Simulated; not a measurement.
# SrPb(010): what the surface adds to the bands

A film of SrPb (space group Cmcm) with (010) faces, 16 atomic planes thick (a = 5.018 Å and b = 4.648 Å in the plane). Dots are coloured by the share of each state in the outer layers of the two faces and the vacuum beyond; lines join the levels by number. Calculated with the LDA functional (a plane-wave cutoff of 420 eV and 8 × 8 × 1 k-points). Zero is the Fermi level.

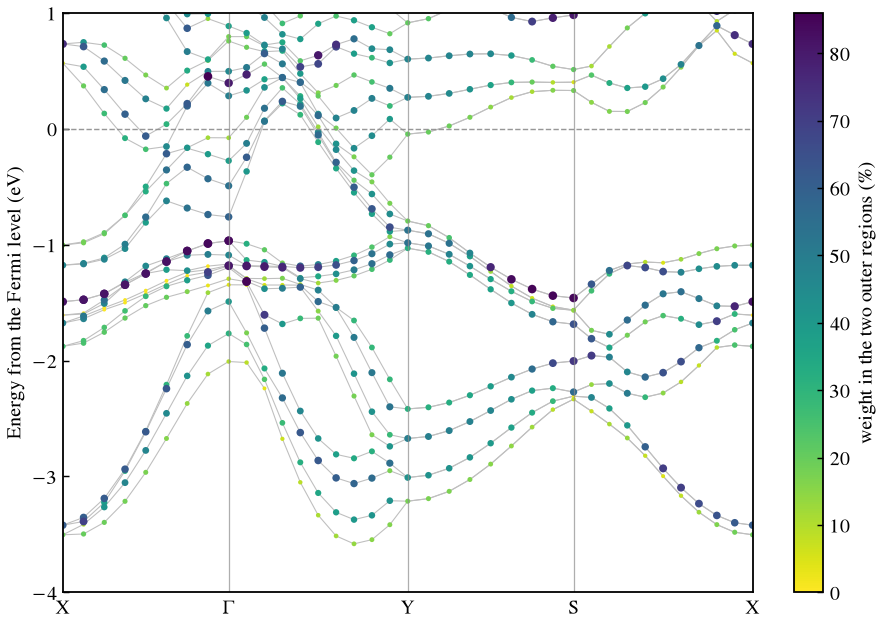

Some levels have almost nothing in the middle of the slab. At the labelled points these stand out:

```
point  energy (eV)  weight in the two outer regions (%)  weight in the middle region (%)
    Γ        −0.97                                   84                                0
    X        −1.49                                   82                                0
    Γ        −1.18                                   81                                2
    S         0.98                                   81                                4
```

That is how surface states and resonances show up in a slab. For comparison, half of all levels shown have more than 39 % of their weight in the outer regions and more than 20 % in the middle one.

Whether SrPb takes this crystal structure at room conditions isn't tested here. Spin–orbit coupling is left out. It splits the 6p states of Pb by over 1 eV, so the real states there look different.

Cost of the run (SCF, states at listed k-points and DOS, LDA, SrPb, 16 atoms, k-mesh 8×8×1, cutoff 420 eV): 2.3 min of wall time on 4 threads of Arm Neoverse V2, shared host.
